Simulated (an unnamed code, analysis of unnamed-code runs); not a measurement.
# Migration in Be2C (Fm-3m): V_Be hop (3.1 Å), charge −2, part 2 of 4

Aim: the barrier of one jump in Be2C (Fm-3m) at charge −2: V_Be hop (3.1 Å). The model is a cell of 48 host atoms with 1 Be taken out; Be is the atom that moves.

unnamed code; plane-wave PAW DFT, PBE; nudged elastic band between two relaxed defect structures at fixed charge in a uniform background.

So far: The starting structure; Relaxation of the start point, charge −2.

## (3) Relaxation of the end point, charge −2

Level of this step: plane-wave PAW DFT, PBE; relaxation of all atoms of a defect supercell at fixed charge in a uniform background (unnamed code).

The end point is relaxed in the same cell and settings, so that the two energies compare.

qm2.end/input.yaml

```yaml
crystal:
  lattice:
    - [-4.32839412, 4.32839412, 4.32839412]
    - [4.32839412, -4.32839412, 4.32839412]
    - [4.32839412, 4.32839412, -4.32839412]
  atoms:
    - { symbol: Be, position: [0.0, 0.0, 0.25] }
    - { symbol: Be, position: [0.25, 0.5, 0.5] }
[... 7 atom lines left out ...]
    - { symbol: Be, position: [0.5, 0.5, 0.25] }
[... 7 atom lines left out ...]
    - { symbol: Be, position: [0.0, 0.5, 0.25] }
[... 2 atom lines left out ...]
    - { symbol: Be, position: [0.25, 0.25, 0.25] }
    - { symbol: Be, position: [0.25, 0.5, 0.0] }
[... 4 atom lines left out ...]
    - { symbol: Be, position: [0.5, 0.75, 0.5] }
    - { symbol: Be, position: [0.75, 0.0, 0.0] }
[... 3 atom lines left out ...]
    - { symbol: C, position: [0.0, 0.0, 0.0] }
[... 1 atom line left out ...]
    - { symbol: C, position: [0.0, 0.5, 0.5] }
[... 2 atom lines left out ...]
    - { symbol: C, position: [0.25, 0.25, 0.5] }
    - { symbol: C, position: [0.25, 0.5, 0.25] }
[... 6 atom lines left out ...]
    - { symbol: C, position: [0.75, 0.25, 0.0] }
[... 1 atom line left out ...]
    - { symbol: C, position: [0.75, 0.75, 0.5] }
total_charge: -2
basis:
  ecutwfc: 420
  xc_grid: 2
hamiltonian:
  xc: pbe
kpoints:
  mp_grid: { grid: [1, 1, 1] }
scf:
  occupations: { method: fixed }
  max_iter: 80
output:
  forces: true
relax:
  f_tol: 0.015
  max_steps: 70
  random_displacement: { amplitude: 0.03, seed: 2431 }
```

Run with:

```
$ dft run input.yaml --threads 4 --pin off --max-ram 7536MiB --backend cpu --events-out ev --progress --plain --runs-dir out
```

Numbers of over 12 decimals in the logs are rounded to 6 here.

Output:

```text
[...]
Crystal: 47 atoms, lattice volume = 324.370 Å³
Basis set: ecut = 420 eV, 6363 PW (Γ), exchange–correlation on 108×108×108 points (8 copies of the dense FFT grid, shifted against one another)
Bands: 111, of which v1, the nominal top of the filled ones, is band 64 counted from 1 (63 counted from 0)
Symmetry: 1 space group operations
k-points: 1
[...]
SCF iter   1: F=—  HF=-6876.204173 eV  |F-HF|=—  |Δ(HF+E_count)|=         —  Δρ=6.59e-3  dr2=3.88e-1  ethr=1.77e-3  ⟨swp⟩=5.0  Hψ=446  notcnv=0  defer=44
[...]
SCF iter   6: F=-6876.104480 eV  HF=-6876.104480 eV  |F-HF|=2.07e-8  |Δ(HF+E_count)|=   3.28e-6  Δρ=1.47e-5  dr2=6.55e-7  ethr=4.39e-9  ⟨swp⟩=5.0  Hψ=275  notcnv=0
SCF 1 converged in 6 iterations: F = -6876.104480 eV  dr2 = 6.55e-7
[...]
atom  45  C      0.00312268    -0.00200598    -0.00320748
  [... 2 atoms left out ...]
  max |Σ_I F_I| component: 2.43e-5 eV/Å
--- Relaxed structure (4 steps of the walk, 4 accepted, 0 SCFs on fresh bases) ---
  F+E_penalty+E_count = -6877.87088782 eV   max|allowed force component| = 3.763e-3 eV/Å
  atoms:
    - { symbol: Be, position: [0.000585, -0.002792, 0.245007] }
    - { symbol: Be, position: [0.253634, 0.503298, 0.498067] }
    [... 14 atoms left out ...]
    - { symbol: Be, position: [0.000602, 0.250264, 0.496994] }
    - { symbol: Be, position: [0.000593, 0.482374, 0.232573] }
    [... 2 atoms left out ...]
    - { symbol: Be, position: [0.232730, 0.250261, 0.232587] }
    - { symbol: Be, position: [0.232768, 0.482436, 0.000423] }
    [... 9 atoms left out ...]
    - { symbol: C, position: [0.000592, -0.014303, 0.000415] }
    [... 1 atom left out ...]
    - { symbol: C, position: [0.000595, 0.498857, 0.497911] }
    [... 2 atoms left out ...]
    - { symbol: C, position: [0.249189, 0.250256, 0.497887] }
    - { symbol: C, position: [0.265123, 0.514786, 0.264959] }
    [... 6 atoms left out ...]
    - { symbol: C, position: [0.736067, 0.250258, 0.000415] }
    [... 2 atoms left out ...]
[key lines of the parts left out:]
SCF converged after 5 iterations
Free energy (F): -6877.870888 eV
Fermi energy:    9.474939 eV
```

The job ended after 4.2 s (4 threads of Arm Neoverse V1, shared host; peak memory 0.42 GiB).

Relaxation path:

| step | energy less that of the first step (eV) | largest force component (eV/Å) |
| --- | --- | --- |
| 1 | 0.0000 | 2.0047 |
| 2 | -1.4474 | 0.7791 |
| 3 | -1.7652 | 0.0504 |
| 4 | -1.7664 | 0.0038 |

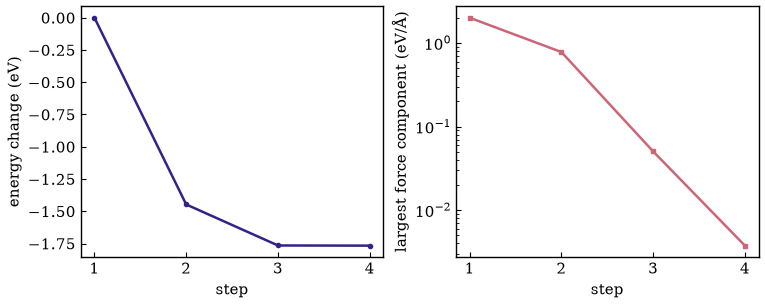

Energy and largest force along the relaxation.

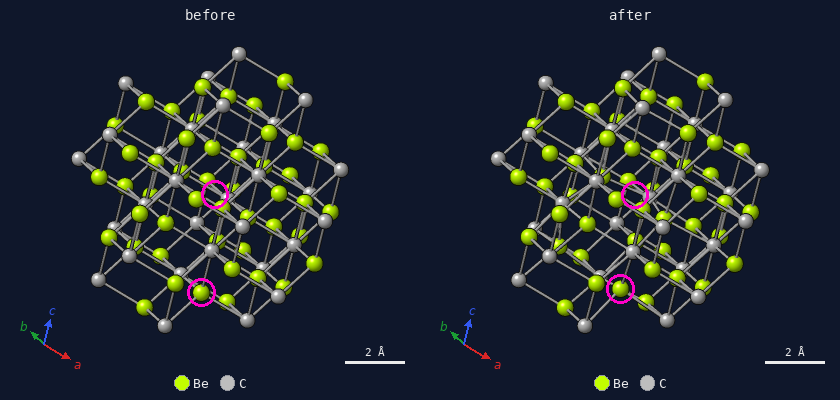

Before and after: the atoms that start within 5 Å of the centre. Be16, which moves most, is ringed if it is among them. A ring with no atom in it marks the middle of the ideal hop.

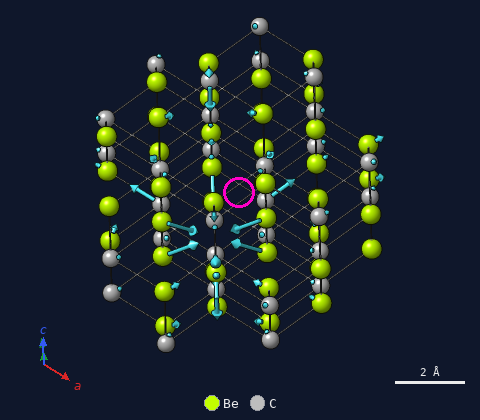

Displacements in the relaxation from the typed sites near the centre, exaggerated, the mean shift taken out; the longest in the cell stands for 0.15 Å. A ring marks the middle of the ideal hop wherever no atom is near it.

The atoms that moved most (Å, from the sites as typed, ahead of the random displacement, the mean shift of all atoms taken out):

| atom | dx | dy | dz | length |
| --- | --- | --- | --- | --- |
| Be16 | 0.155 | 0.000 | 0.000 | 0.155 |
| Be18 | -0.155 | 0.000 | 0.000 | 0.155 |
| Be28 | 0.000 | 0.000 | 0.155 | 0.155 |
| Be21 | 0.000 | -0.155 | 0.000 | 0.155 |
| Be29 | 0.000 | 0.154 | 0.000 | 0.154 |
| Be22 | 0.000 | 0.000 | -0.154 | 0.154 |
| C32 | -0.063 | 0.063 | -0.063 | 0.109 |
| C33 | -0.063 | -0.063 | 0.063 | 0.109 |

Neighbours of Be2 at the end:

| atom | distance (Å) |
| --- | --- |
| C38 | 1.807 |
| C43 | 1.881 |
| C37 | 1.886 |
| C34 | 1.886 |
| Be27 | 2.143 |
| Be18 | 2.159 |
| Be21 | 2.159 |
| Be26 | 2.175 |
| Be23 | 2.175 |
| Be17 | 2.186 |

This step gave:

```
free energy                                                                                       : -6877.8709 eV
largest move from the ideal geometry of this structure, a common shift of the far atoms taken out : 0.1712 Å
```

The relaxation gained 1.766 eV and ended with a largest force component of 0.0038 eV/Å. The end lies within 1 meV of the start.

(Continued in part 3 of 4.)

[Logs are printed without paths, hosts, clocks, repeated set-up lines and the standing remarks that a program may print on its own settings, such as how far it seeks lower states.]

[Hosts, paths, dates, database ids (printed as entryN), source tags and the programs' standing remarks are cut or masked in the printed files.]
